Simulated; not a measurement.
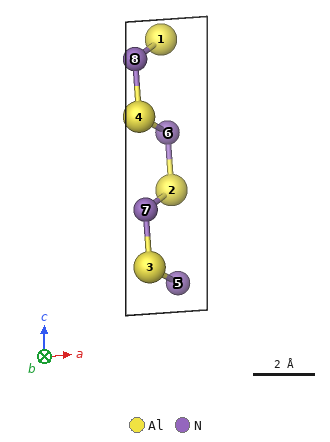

Fig. 1: The input geometry (ball-and-stick view of the cell of the calculation, set on other vectors, along the b axis; atoms are numbered from 1 in the order of the input). An atom can appear more than once, as a periodic image. Near neighbours in the periodic cell (some may lie outside the picture): Al has 1 Al at 2.49 Å and 4 N at 1.78 to 1.90 Å; Al has 4 N at 1.89 to 1.90 Å; N has 4 Al at 1.78 to 1.90 Å.

## Single-point calculation of AlN

- system: AlN (P1, 8 atoms in the cell)
- method: DFT PBEsol, scalar-relativistic, plane waves, PAW, PAW set soft_1, no spin polarisation

The structure derives from an entry of the Crystallography Open Database. Figures and captions count atoms from 1; the log counts them from 0 in places.

**What the program printed**
```
Warning: [file] the record states the generating functional pbe (its physics header spells it `PBE`), which answers neither for hamiltonian.xc's functional nor for the pbesol family's — results may be inconsistent (PPs are generated against a specific XC)
Warning: [file] the record states the generating functional pbe (its physics header spells it `PBE`), which answers neither for hamiltonian.xc's functional nor for the pbesol family's — results may be inconsistent (PPs are generated against a specific XC)
Engine: dft, x86_64-unknown-linux-gnu
Pseudopotentials: kind: paw
Pseudopotential: Al, paw, valence charge 3, recommended cutoff 420 eV (normal), [file]
Pseudopotential: N, paw, valence charge 5, recommended cutoff 420 eV (normal), [file]
Functional definition: PBEsol
  exchange = pbesol_x
  correlation = pbesol_c
Crystal: 8 atoms, lattice volume = 81.157 Å³
Basis set: ecut = 520 eV, 2179 PW (Γ), exchange–correlation on 48×48×150 points (8 copies of the dense FFT grid, shifted against one another)
Bands: 24, of which v1, the nominal top of the filled ones, is band 16 counted from 1 (15 counted from 0)
Symmetry: 1 space group operations
Space group: P1 (ITA 1), of the structure as read, at distance tolerance 4.3e-5 Å
k-points: 98 of 192 (time reversal used)
Non-local potential: Al, projectors of the file, l = 0: 2, l = 1: 2, l = 2: 1
Non-local potential: N, projectors of the file, l = 0: 2, l = 1: 2, l = 2: 1
PAW form: soft (Blöchl's): semilocal exchange-correlation on the pseudo side does not see the compensation charge
PAW frozen core: Al, regenerated for the run's functional, and the local potential with it (the file was generated under x = pbe(κ = 0.804, μ = 0.2195149727645171), c = pbe(β = 0.06672455060314922))
PAW frozen core: N, regenerated for the run's functional, and the local potential with it (the file was generated under x = pbe(κ = 0.804, μ = 0.2195149727645171), c = pbe(β = 0.06672455060314922))
PAW one-centre angular grid: Al, 110 points (default); XC on 64 Gauss nodes
PAW one-centre angular grid: N, 110 points (default); XC on 64 Gauss nodes
Initial density: superposition of atomic densities (chi_scale 0.1, normalization cell, long waves kept (reshape's long-wave potential 0.06 eV rms))
Initial wavefunctions: pseudopotential atomic-orbital guess
Functional: x = pbesol(κ = 0.804, μ = 0.12345679012345678), c = pbesol(β = 0.046)
SCF iter   1: F=—  HF=-3628.149961 eV  |F-HF|=—  |Δ(HF+E_count)|=         —  Δρ=1.34e-1  dr2=1.78e1  ethr=3.10e-3  ⟨swp⟩=6.8  Hψ=12803  notcnv=0  defer=3
preconditioner: auto → none  [insulator: Δε(μ)=4.721 eV  Ē_g=14.119 eV  σ=0.050 eV  W_gap=1.00  n_scr=12 (ndim 8)  ℏωp=23.3 eV  f_vac=0.000  D(μ)=0.00/eV (n_scr^D=0)  ε∞_Penn≈3.7]
SCF iter   2: F=—  HF=-3622.818480 eV  |F-HF|=—  |Δ(HF+E_count)|=    5.33e0  Δρ=3.54e-2  dr2=7.40e-1  ethr=3.10e-3  ⟨swp⟩=3.0  Hψ=5629  notcnv=0  defer=320
SCF iter   3: F=—  HF=-3622.600173 eV  |F-HF|=—  |Δ(HF+E_count)|=   2.18e-1  Δρ=1.30e-2  dr2=7.78e-2  ethr=2.31e-3  ⟨swp⟩=1.1  Hψ=2877  notcnv=0  defer=320
SCF iter   4: F=—  HF=-3622.581848 eV  |F-HF|=—  |Δ(HF+E_count)|=   1.83e-2  Δρ=1.35e-3  dr2=2.60e-3  ethr=2.43e-4  ⟨swp⟩=3.0  Hψ=3678  notcnv=0  defer=320
SCF iter   5: F=—  HF=-3622.581038 eV  |F-HF|=—  |Δ(HF+E_count)|=   8.10e-4  Δρ=3.08e-4  dr2=4.38e-5  ethr=8.11e-6  ⟨swp⟩=2.0  Hψ=3211  notcnv=0  defer=320
SCF iter   6: F=—  HF=-3622.581049 eV  |F-HF|=—  |Δ(HF+E_count)|=   1.07e-5  Δρ=7.32e-5  dr2=2.78e-6  ethr=1.37e-7  ⟨swp⟩=2.1  Hψ=3438  notcnv=0  defer=320
SCF iter   7: F=—  HF=-3622.581049 eV  |F-HF|=—  |Δ(HF+E_count)|=   2.93e-7  Δρ=1.98e-5  dr2=3.15e-7  ethr=8.70e-9  ⟨swp⟩=2.0  Hψ=3296  notcnv=0  defer=320
SCF iter   8: F=-3622.581049 eV  HF=-3622.581049 eV  |F-HF|=9.78e-11  |Δ(HF+E_count)|=   7.56e-8  Δρ=3.73e-6  dr2=5.05e-9  ethr=3.13e-10  ⟨swp⟩=14.4  Hψ=16582  notcnv=0
SCF 1 converged in 8 iterations: F = -3622.581049 eV  dr2 = 5.05e-9
  greatest PAW one-centre occupation: 0.794 electrons in one spin orbital (limit 2), on the N atom at site 4 (counted from 0), in its partial waves of l = 0
```

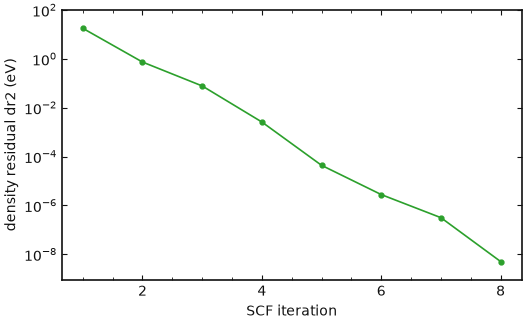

Fig. 2: Convergence of the self-consistent field: density residual dr2 against the SCF iteration. The residual falls at every step.

```
SCF converged after 8 iterations
Free energy (F): -3622.581049 eV
Harris-Foulkes:  -3622.581049 eV  (|F-HF|=9.78e-11)
Internal energy: -3622.581049 eV  (E = F + TS)
E sigma→0 (E₀):  -3622.581049 eV
Fermi energy:    9.642262 eV
--- Per-component energies (eV) ---
  E_band       = 67.470031
  E_kinetic    = 627.882798
  E_local      = -833.554255  (includes V_loc(G=0)·N_el)
  E_nonlocal   = 180.652378
  E_hartree    = 308.584197
  E_xc         = -393.229698
  E_vxc        = -427.608551  (∫ρ·V_xc dr)
  E_paw        = -2322.043481  (= ΣΔE_a)
  E_vpaw       = -97.070338  (= ΣTr[D̂ρ^β])
  E_aug_tail   = -0.000126  (compensation charges beyond the density's cutoff)
  E_ewald      = -1191.061812
  E_core_change = 0.188951  (= ΣΔE_core)
  E_smearing   = -0.000000  (= −TS)
  E_closure    = 0.000000  (closes the sum)
  Σ components = -3622.581049   (vs F -3622.581049, Δ=0.00e0)
--- Forces (eV/Å), atoms counted from 1 ---
  atom   1  Al     0.24066938    -0.88466073    -3.80185180
  atom   2  Al     0.01080412     0.01682751     0.22378925
  atom   3  Al    -0.21377143     0.76666657     2.05180278
  atom   4  Al    -0.09062652    -0.04369379     0.16380698
  atom   5  N      0.82202516     0.27835812     2.97858815
  atom   6  N     -0.02101304     0.00905211    -0.25410464
  atom   7  N      0.04775876     0.00177414    -0.24872510
  atom   8  N     -0.79584489    -0.14432363    -1.11331968
  max |Σ_I F_I| component: 1.41e-5 eV/Å
--- Stress (GPa, compression-positive) ---
        2.530645      -1.625653       3.704008
       -1.625645      -2.553045       4.587450
        3.704004       4.587440      18.942956
  P = ⅓ Tr σ = 6.3069 GPa (63.069 kbar)
--- Band table (eV; the first three rows and the last of 98) ---
  k-point 0: bands = ["-8.2370", "-7.0651", "-6.6703", "-5.3906", "1.3058", "4.0667", "4.2878", "5.8410", "6.0337", "6.7269", "6.7576", "7.0065", "7.0246", "7.2657", "7.3002", "8.0317", "11.2528", "12.9929", "13.9103", "14.2226", "16.8897", "17.2660", "17.6666", "17.9403"]
  k-point 1: bands = ["-8.2032", "-7.3121", "-6.2730", "-5.5982", "1.6996", "2.8186", "5.4330", "5.9954", "6.0439", "6.7201", "6.7438", "6.9443", "6.9983", "7.1613", "7.2880", "7.6759", "11.6204", "12.7473", "13.8249", "14.3175", "16.7938", "17.2359", "17.6179", "18.1748"]
  k-point 2: bands = ["-8.0396", "-6.8925", "-6.4905", "-5.2794", "1.5369", "3.9297", "4.0854", "5.1787", "5.7977", "6.0340", "6.4013", "6.5739", "6.6433", "6.8567", "7.2259", "7.9331", "12.2172", "13.5054", "14.2954", "14.8308", "15.9437", "16.9372", "17.1525", "17.5488"]
  k-point 97: bands = ["-6.2566", "-5.5065", "-5.2544", "-4.9272", "0.8305", "1.9025", "2.1766", "2.7044", "4.5413", "4.8746", "5.4765", "5.6378", "5.6996", "6.2858", "6.6792", "6.9843", "11.7524", "12.7634", "13.1503", "13.3803", "15.7798", "16.1238", "16.8225", "17.7868"]
```

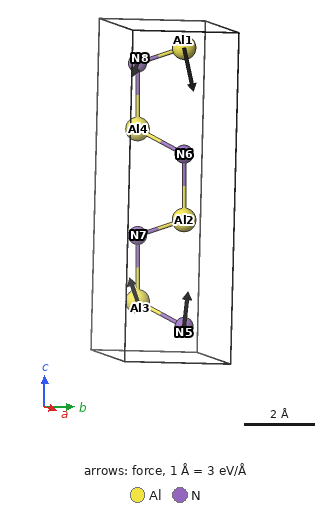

Fig. 3: Forces on the atoms as black arrows (ball-and-stick view of the cell of the calculation, set on other vectors, seen slightly off an axis; atoms are numbered from 1 in the order of the input); the smallest are left out. The largest act on Al1 (3.91 eV/Å); N5 (3.10 eV/Å); Al3 (2.20 eV/Å); N8 (1.38 eV/Å). The geometry is not a stationary point of this energy.

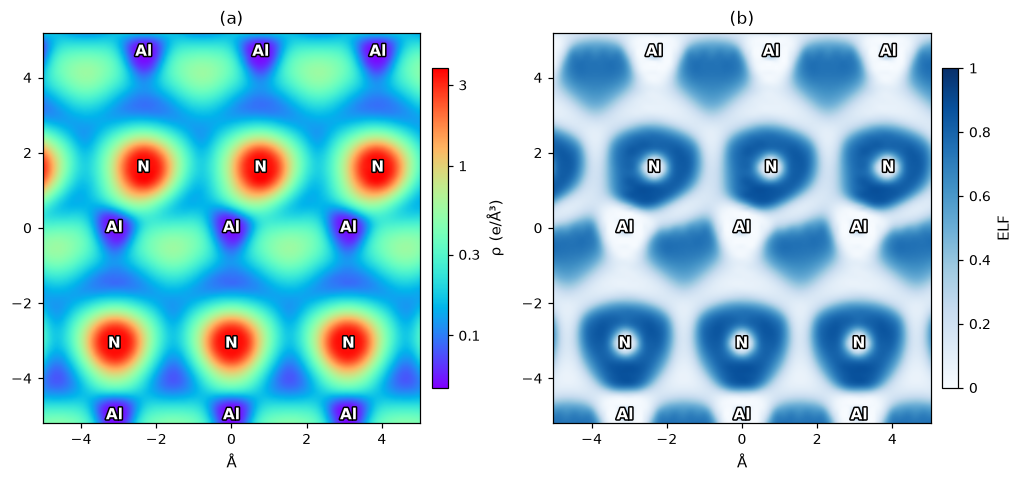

Fig. 4: (a) valence pseudo-density; (b) electron localisation function on the (010) plane of the conventional cell. The section cuts through Al and N sites. Al–N (1.78 Å): ρ is about 0.82 e/Å³ halfway; the ELF is about 0.85 at the midpoint. Al–N (1.90 Å): ρ at the midpoint is about 0.67 e/Å³; the ELF is about 0.85 at the midpoint. Away from the nuclei the density in this plane falls to 0.08 e/Å³ at its lowest. The fields are those of the smooth PAW valence density.

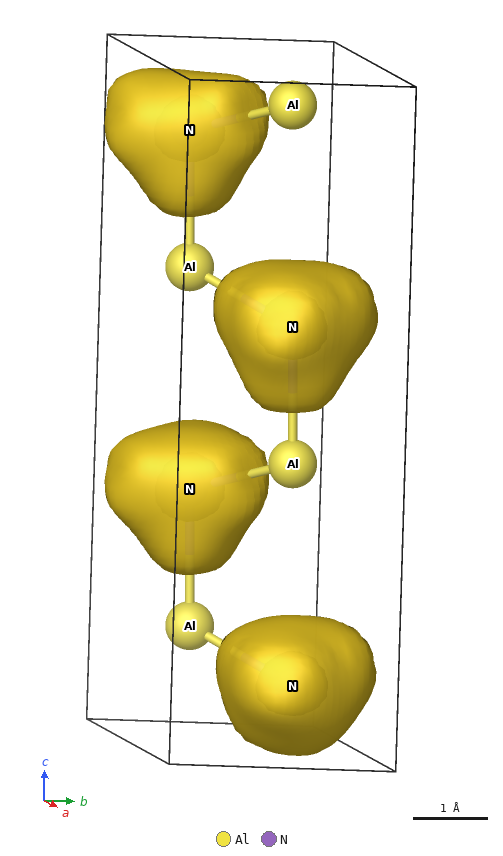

Fig. 5: Isosurface of the electron localisation function at 0.7 (yellow), seen slightly off an axis. Core shells and regions of very low density are left out. Sticks mark near contacts. The outline is the cell set on symmetry axes. Along the contacts the grid gives the following. Al–N (1.78 Å): the ELF is about 0.85 at the midpoint. Al–Al (2.49 Å): the ELF is about 0.50 at the midpoint.

This output came from the following input.

**Input**
```yaml
crystal:
  lattice:
    - [-3.1135599822, 0.0, 0.0]
    - [-1.5567799911, -2.6964220408, 0.0]
    - [-0.3891949978, -0.6741055102, 9.6667009506]
  atoms:
    - { symbol: Al, position: [0.3333333333, 0.1001893819, 0.9325758056] }
    - { symbol: Al, position: [0.3333333333, 0.2290686785, 0.4170586192] }
    - { symbol: Al, position: [0.6666666667, 0.6268416601, 0.1593000261] }
    - { symbol: Al, position: [0.6666666667, 0.4979623636, 0.6748172124] }
    - { symbol: "N", position: [0.3333333333, 0.3087186916, 0.0984585671] }
    - { symbol: "N", position: [0.3333333333, 0.179839395, 0.6139757535] }
    - { symbol: "N", position: [0.6666666667, 0.5776123766, 0.3562171603] }
    - { symbol: "N", position: [0.6666666667, 0.44873308, 0.8717343466] }
basis:
  ecutwfc: 520.0
kpoints:
  mp_grid: { grid: [8, 8, 3] }
hamiltonian:
  xc: pbesol
  pseudopotentials: { kind: paw, paw: { folder: soft_1 } }
scf:
  occupations: { method: gaussian, width: 0.05 }
output:
  forces: true
  stress: true
  eigenvalues: true
  write_density: true
  write_potential: true
  elf: true
  volumetric_format: npy
```

Launch command:
```bash
dft run input.yaml --threads 2 --pin off --max-ram 4096MiB --backend cpu --events-out ev --progress --plain --runs-dir out
```

**Summary**

- outcome: converged
- space group (tolerance 0.01 Å): P1 (1)
- electrons treated: 32
- free energy: −3622.5810 eV
- Fermi energy: 9.642 eV
- gap on the k-point mesh: 3.22 eV
- pressure: 6.31 GPa
- largest force (length of the vector): 3.911 eV/Å
- hardware: 2 threads of Intel Xeon (Granite Rapids), 32 GiB of memory available, shared host
- wall time: 7.2 s (CPU time 14 s)
- peak memory: 0.54 GiB

**Notes**

The program warns: the PAW datasets were made with another functional.
